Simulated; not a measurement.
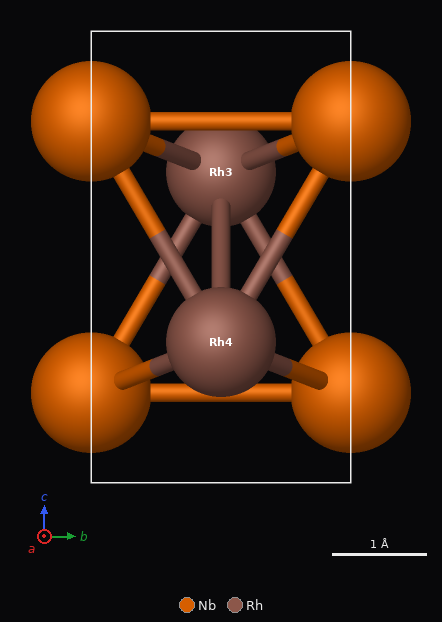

The structure as given in the input (ball-and-stick view of the cell of the calculation, along the a axis; atoms are numbered from 1 in the order of the input). An atom can appear more than once, as a periodic image.

NbRh: geometry relaxation (part 1 of 2)

- system: NbRh (Pmma, 4 atoms in the cell)
- method: DFT r2SCAN, scalar-relativistic, plane waves, PAW, no spin polarisation

The structure derives from an entry of the Crystallography Open Database. It belongs to a series of runs on one base structure; here: volume × 0.97, shape and atoms relaxed. Figures and captions count atoms from 1; the log counts them from 0 in places.

## Input
```yaml
crystal:
  lattice:
    - [4.5258217109, 0.0, 0.0]
    - [0.0, 2.7846852013, 0.0]
    - [0.0, 0.0, 4.84126748]
  atoms:
    - { symbol: Nb, position: [0.25, 0.0, 0.1993142231] }
    - { symbol: Nb, position: [0.75, 0.0, 0.8006857769] }
    - { symbol: Rh, position: [0.25, 0.5, 0.6885539526] }
    - { symbol: Rh, position: [0.75, 0.5, 0.3114460474] }
basis:
  ecutwfc: 500
kpoints:
  mp_grid: { grid: [10, 14, 10] }
hamiltonian:
  xc: r2scan
scf:
  occupations: { method: gaussian, width: 0.1 }
output:
  forces: true
  stress: true
  eigenvalues: true
relax:
  adjacent_minimum: "off"
  f_tol: 0.01
  max_steps: 30
  cell: { stress_tol: 0.1, fix: [volume] }
```

Machine: 1 thread of Arm Neoverse V1, 24 GiB of memory available, shared host.

Run as:
```bash
dft run input.yaml --threads 1 --pin off --max-ram 2560MiB --backend cpu --events-out ev --progress --plain --runs-dir out
```

## Output
```
Engine: dft, aarch64-unknown-linux-gnu
Pseudopotentials: kind: paw
Pseudopotential: Nb, paw, valence charge 13, recommended cutoff 500 eV (meta_gga), Nb.paw
Pseudopotential: Rh, paw, valence charge 17, recommended cutoff 500 eV (meta_gga), Rh.paw
Functional definition: r2SCAN
  parameter k0 = 0.174
  parameter k1 = 0.065
  parameter a1 = 4.9479
  exchange = r2scan_x(k0 = k0, k1 = k1, a1 = a1)
  correlation = r2scan_c
Crystal: 4 atoms, lattice volume = 61.014 Å³
Basis set: ecut = 500 eV, 1555 PW (Γ), exchange–correlation on 144×96×144 points (64 copies of the dense FFT grid, shifted against one another)
Bands: 36, of which v1, the nominal top of the filled ones, is band 30 counted from 1 (29 counted from 0)
Symmetry: 8 space group operations
Space group: Pmma (ITA 51), of the structure as read, at distance tolerance 3.9e-5 Å
k-points: 288 of 1400
Non-local potential: Nb, projectors of the file, l = 0: 3, l = 1: 2, l = 2: 2, l = 3: 1
Non-local potential: Rh, projectors of the file, l = 0: 3, l = 1: 2, l = 2: 2, l = 3: 1
PAW form: soft (Blöchl's): semilocal exchange-correlation on the pseudo side does not see the compensation charge
PAW frozen core: Nb, regenerated for the run's functional (the file was generated under x = pbe(κ = 0.804, μ = 0.2195149727645171), c = pbe(β = 0.06672455060314922))
PAW frozen core: Rh, regenerated for the run's functional (the file was generated under x = pbe(κ = 0.804, μ = 0.2195149727645171), c = pbe(β = 0.06672455060314922))
PAW one-centre angular grid: Nb, 590 points (default); XC on 160 Gauss nodes
PAW one-centre angular grid: Rh, 590 points (default); XC on 160 Gauss nodes
Initial density: superposition of atomic densities (neutral atoms: chi_scale 0, normalization atom), corrected by the library's trained network
Initial wavefunctions: pseudopotential atomic-orbital guess
Functional: x = r2scan, c = r2scan; τ floored in thin density (d = 2e-4 eV/Å³)
SCF iter   1: F=—  HF=-21959.535834 eV  |F-HF|=—  |Δ(HF+E_count)|=         —  Δρ=2.34e-2  dr2=6.45e-1  dr2_τ=7.69e-2  ethr=1.77e-3  ⟨swp⟩=5.1  Hψ=35114  notcnv=0
preconditioner: auto → Kerker (q_TF=auto, 2.721 Å⁻¹)  [metal: Δε(μ)=0.001 eV  Ē_g=5.103 eV  σ=0.100 eV  W_gap=0.00  n_scr=20 (ndim 8)  ℏωp=25.2 eV  f_vac=0.000  D(μ)=3.69/eV (n_scr^D=38)]
SCF iter   2: F=—  HF=-21959.474305 eV  |F-HF|=—  |Δ(HF+E_count)|=   6.15e-2  Δρ=1.21e-2  dr2=6.57e-2  dr2_τ=3.95e-2  ethr=1.08e-3  ⟨swp⟩=2.0  Hψ=13990  notcnv=0  defer=282
SCF iter   3: F=—  HF=-21959.476813 eV  |F-HF|=—  |Δ(HF+E_count)|=   2.51e-3  Δρ=5.29e-3  dr2=1.02e-2  dr2_τ=3.93e-4  ethr=1.10e-4  ⟨swp⟩=2.0  Hψ=13521  notcnv=0  defer=282
SCF iter   4: F=—  HF=-21959.477517 eV  |F-HF|=—  |Δ(HF+E_count)|=   7.04e-4  Δρ=8.97e-4  dr2=3.47e-4  dr2_τ=3.74e-5  ethr=1.70e-5  ⟨swp⟩=2.5  Hψ=16201  notcnv=0  defer=282
SCF iter   5: F=—  HF=-21959.477632 eV  |F-HF|=—  |Δ(HF+E_count)|=   1.15e-4  Δρ=4.00e-4  dr2=1.75e-4  dr2_τ=1.59e-5  ethr=5.78e-7  ⟨swp⟩=2.0  Hψ=18436  notcnv=0  defer=282
SCF iter   6: F=—  HF=-21959.477623 eV  |F-HF|=—  |Δ(HF+E_count)|=   8.78e-6  Δρ=5.11e-5  dr2=1.44e-6  dr2_τ=1.39e-7  ethr=2.92e-7  ⟨swp⟩=2.1  Hψ=12595  notcnv=0  defer=282
SCF iter   7: F=—  HF=-21959.477625 eV  |F-HF|=—  |Δ(HF+E_count)|=   1.68e-6  Δρ=1.49e-5  dr2=1.37e-7  dr2_τ=1.20e-8  ethr=2.40e-9  ⟨swp⟩=2.1  Hψ=15140  notcnv=0  defer=281
SCF iter   8: F=-21959.477625 eV  HF=-21959.477625 eV  |F-HF|=1.37e-9  |Δ(HF+E_count)|=   5.44e-8  Δρ=3.11e-6  dr2=4.41e-9  dr2_τ=4.86e-10  ethr=1.67e-10  ⟨swp⟩=7.1  Hψ=36248  notcnv=0
SCF 1 converged in 8 iterations: F = -21959.477625 eV  dr2 = 4.41e-9
  greatest PAW one-centre occupation: 1.000 electrons in one spin orbital (limit 2), on the Nb atom at site 1 (counted from 0), in its partial waves of l = 0
relax step   1: F+E_penalty+E_count = -21959.47762461 eV  Δ(F+E_penalty+E_count) = +0.000e0 eV  max|allowed force component| = 1.043e-1 eV/Å  Δτ_max = 0.0000 Å  P = +7.635 GPa  Ω = 61.014 Å³  fix = [volume]  reactions: volume +7.635 GPa  (8 SCF iters, dr2 threshold 1.00e-7 eV, accepted)
Basis set: ecut = 500 eV, 1571 PW (Γ), exchange–correlation on 144×96×144 points (64 copies of the dense FFT grid, shifted against one another)
Initial density: handed on by an earlier stage of this run
Initial wavefunctions: those handed on with the density
iter 1 solved again at ethr=3.32e-5 eV; its pass at ethr=3.10e-3 eV (dr2=1.99e-2 eV) is discarded
SCF iter   1: F=—  HF=-21959.425258 eV  |F-HF|=—  |Δ(HF+E_count)|=         —  Δρ=4.18e-3  dr2=2.00e-2  dr2_τ=1.08e-1  ethr=3.32e-5  ⟨swp⟩=1.2  Hψ=38733  notcnv=0
preconditioner: auto → Kerker (q_TF=auto, 2.721 Å⁻¹)  [metal: Δε(μ)=0.005 eV  Ē_g=4.953 eV  σ=0.100 eV  W_gap=0.03  n_scr=20 (ndim 8)  ℏωp=25.2 eV  f_vac=0.000  D(μ)=3.93/eV (n_scr^D=38)]
SCF iter   2: F=—  HF=-21959.477486 eV  |F-HF|=—  |Δ(HF+E_count)|=   5.22e-2  Δρ=2.38e-3  dr2=4.14e-3  dr2_τ=4.83e-4  ethr=3.32e-5  ⟨swp⟩=2.0  Hψ=18446  notcnv=0
SCF iter   3: F=—  HF=-21959.477398 eV  |F-HF|=—  |Δ(HF+E_count)|=   8.82e-5  Δρ=1.31e-3  dr2=1.63e-3  dr2_τ=1.28e-4  ethr=6.91e-6  ⟨swp⟩=2.5  Hψ=13835  notcnv=0
SCF iter   4: F=—  HF=-21959.477378 eV  |F-HF|=—  |Δ(HF+E_count)|=   1.96e-5  Δρ=4.31e-4  dr2=7.66e-5  dr2_τ=1.42e-5  ethr=2.72e-6  ⟨swp⟩=2.0  Hψ=14244  notcnv=0
SCF iter   5: F=—  HF=-21959.477380 eV  |F-HF|=—  |Δ(HF+E_count)|=   1.25e-6  Δρ=1.17e-4  dr2=9.40e-6  dr2_τ=9.09e-7  ethr=1.28e-7  ⟨swp⟩=2.2  Hψ=14725  notcnv=0
SCF iter   6: F=—  HF=-21959.477380 eV  |F-HF|=—  |Δ(HF+E_count)|=   8.23e-7  Δρ=4.88e-5  dr2=8.01e-7  dr2_τ=1.15e-7  ethr=1.57e-8  ⟨swp⟩=2.6  Hψ=17658  notcnv=0
SCF iter   7: F=-21959.477381 eV  HF=-21959.477381 eV  |F-HF|=1.90e-8  |Δ(HF+E_count)|=   2.30e-7  Δρ=1.16e-5  dr2=4.72e-8  dr2_τ=6.56e-9  ethr=6.67e-10  ⟨swp⟩=5.1  Hψ=38778  notcnv=0
SCF 2 converged in 7 iterations: F = -21959.477381 eV  dr2 = 4.72e-8
relax step   2: F+E_penalty+E_count = -21959.47738064 eV  Δ(F+E_penalty+E_count) = +2.440e-4 eV  max|allowed force component| = 9.391e-2 eV/Å  Δτ_max = 0.0216 Å  P = +7.220 GPa  Ω = 61.014 Å³  fix = [volume]  (7 SCF iters, dr2 threshold 4.00e-7 eV, rejected (line search))
Basis set: ecut = 500 eV, 1563 PW (Γ), exchange–correlation on 144×96×144 points (64 copies of the dense FFT grid, shifted against one another)
iter 1 solved again at ethr=8.36e-6 eV; its pass at ethr=3.10e-3 eV (dr2=5.02e-3 eV) is discarded
SCF iter   1: F=—  HF=-21959.463382 eV  |F-HF|=—  |Δ(HF+E_count)|=         —  Δρ=2.24e-3  dr2=5.05e-3  dr2_τ=3.14e-2  ethr=8.36e-6  ⟨swp⟩=1.7  Hψ=39117  notcnv=0
preconditioner: auto → Kerker (q_TF=auto, 2.721 Å⁻¹)  [metal: Δε(μ)=0.003 eV  Ē_g=4.974 eV  σ=0.100 eV  W_gap=0.02  n_scr=20 (ndim 8)  ℏωp=25.2 eV  f_vac=0.000  D(μ)=3.87/eV (n_scr^D=38)]
SCF iter   2: F=—  HF=-21959.478852 eV  |F-HF|=—  |Δ(HF+E_count)|=   1.55e-2  Δρ=1.29e-3  dr2=1.16e-3  dr2_τ=1.33e-4  ethr=8.36e-6  ⟨swp⟩=2.0  Hψ=18458  notcnv=0
SCF iter   3: F=—  HF=-21959.478820 eV  |F-HF|=—  |Δ(HF+E_count)|=   3.13e-5  Δρ=7.20e-4  dr2=4.42e-4  dr2_τ=3.55e-5  ethr=1.93e-6  ⟨swp⟩=2.5  Hψ=13587  notcnv=0
SCF iter   4: F=—  HF=-21959.478822 eV  |F-HF|=—  |Δ(HF+E_count)|=   1.25e-6  Δρ=2.27e-4  dr2=1.96e-5  dr2_τ=4.75e-6  ethr=7.37e-7  ⟨swp⟩=2.0  Hψ=14258  notcnv=0
SCF iter   5: F=—  HF=-21959.478822 eV  |F-HF|=—  |Δ(HF+E_count)|=   2.63e-7  Δρ=6.05e-5  dr2=1.86e-6  dr2_τ=2.03e-7  ethr=3.26e-8  ⟨swp⟩=2.5  Hψ=15507  notcnv=0
SCF iter   6: F=—  HF=-21959.478821 eV  |F-HF|=—  |Δ(HF+E_count)|=   6.39e-7  Δρ=2.42e-5  dr2=1.95e-7  dr2_τ=2.92e-8  ethr=3.10e-9  ⟨swp⟩=2.2  Hψ=17185  notcnv=0
SCF iter   7: F=—  HF=-21959.478821 eV  |F-HF|=—  |Δ(HF+E_count)|=   6.98e-8  Δρ=5.48e-6  dr2=9.97e-9  dr2_τ=1.27e-9  ethr=3.24e-10  ⟨swp⟩=2.1  Hψ=14690  notcnv=0
SCF iter   8: F=—  HF=-21959.478821 eV  |F-HF|=—  |Δ(HF+E_count)|=   4.91e-9  Δρ=2.13e-6  dr2=1.78e-9  dr2_τ=1.99e-10  ethr=1.66e-11  ⟨swp⟩=2.6  Hψ=18781  notcnv=0
SCF iter   9: F=—  HF=-21959.478821 eV  |F-HF|=—  |Δ(HF+E_count)|=  6.55e-10  Δρ=7.55e-7  dr2=2.46e-10  dr2_τ=1.46e-11  ethr=2.96e-12  ⟨swp⟩=2.0  Hψ=15535  notcnv=0
SCF iter  10: F=-21959.478821 eV  HF=-21959.478821 eV  |F-HF|=7.28e-12  |Δ(HF+E_count)|=  8.73e-11  Δρ=1.81e-7  dr2=2.03e-11  dr2_τ=1.22e-12  ethr=1.00e-12  ⟨swp⟩=4.1  Hψ=34295  notcnv=0
SCF 3 converged in 10 iterations: F = -21959.478821 eV  dr2 = 2.03e-11
relax step   3: F+E_penalty+E_count = -21959.47882124 eV  Δ(F+E_penalty+E_count) = -1.197e-3 eV  max|allowed force component| = 1.931e-3 eV/Å  Δτ_max = 0.0108 Å  P = +7.426 GPa  Ω = 61.014 Å³  energy of the carried Pulay correction = +5.536e-16 eV  fix = [volume]  reactions: volume +7.426 GPa  (10 SCF iters, accepted)
Initial wavefunctions: pseudopotential atomic-orbital guess (no wavefunctions were taken with the density)
iter 1 solved again at ethr=1.55e-7 eV; its pass at ethr=3.10e-3 eV (dr2=9.30e-5 eV) is discarded
SCF iter   1: F=—  HF=-21959.478793 eV  |F-HF|=—  |Δ(HF+E_count)|=         —  Δρ=1.02e-4  dr2=1.11e-7  dr2_τ=3.54e-9  ethr=1.55e-7  ⟨swp⟩=3.0  Hψ=59540  notcnv=0
preconditioner: auto → Kerker (q_TF=auto, 2.721 Å⁻¹)  [metal: Δε(μ)=0.009 eV  Ē_g=4.971 eV  σ=0.100 eV  W_gap=0.05  n_scr=20 (ndim 8)  ℏωp=25.2 eV  f_vac=0.000  D(μ)=3.88/eV (n_scr^D=38)]
SCF iter   2: F=—  HF=-21959.478811 eV  |F-HF|=—  |Δ(HF+E_count)|=   1.79e-5  Δρ=5.16e-5  dr2=2.84e-8  dr2_τ=5.15e-7  ethr=1.85e-10  ⟨swp⟩=2.1  Hψ=19049  notcnv=0
SCF iter   3: F=—  HF=-21959.478819 eV  |F-HF|=—  |Δ(HF+E_count)|=   7.90e-6  Δρ=1.96e-6  dr2=2.77e-9  dr2_τ=8.23e-10  ethr=4.73e-11  ⟨swp⟩=2.0  Hψ=15763  notcnv=0
SCF iter   4: F=-21959.478819 eV  HF=-21959.478819 eV  |F-HF|=3.17e-10  |Δ(HF+E_count)|=   1.93e-9  Δρ=5.44e-7  dr2=1.13e-10  dr2_τ=7.92e-11  ethr=1.00e-12  ⟨swp⟩=3.1  Hψ=39235  notcnv=0
SCF 4 converged in 4 iterations: F = -21959.478819 eV  dr2 = 1.13e-10
relax step   4: F+E_penalty+E_count = -21959.47881912 eV  Δ(F+E_penalty+E_count) = +2.122e-6 eV  max|allowed force component| = 1.926e-3 eV/Å  Δτ_max = 0.0000 Å  P = +7.426 GPa  Ω = 61.014 Å³  fix = [volume]  reactions: volume +7.426 GPa  stress off target by 3.47e-2 GPa on what of the cell is left free  SCF on the basis re-selected at this cell (its energy is not comparable with the rows above)  (4 SCF iters)
```
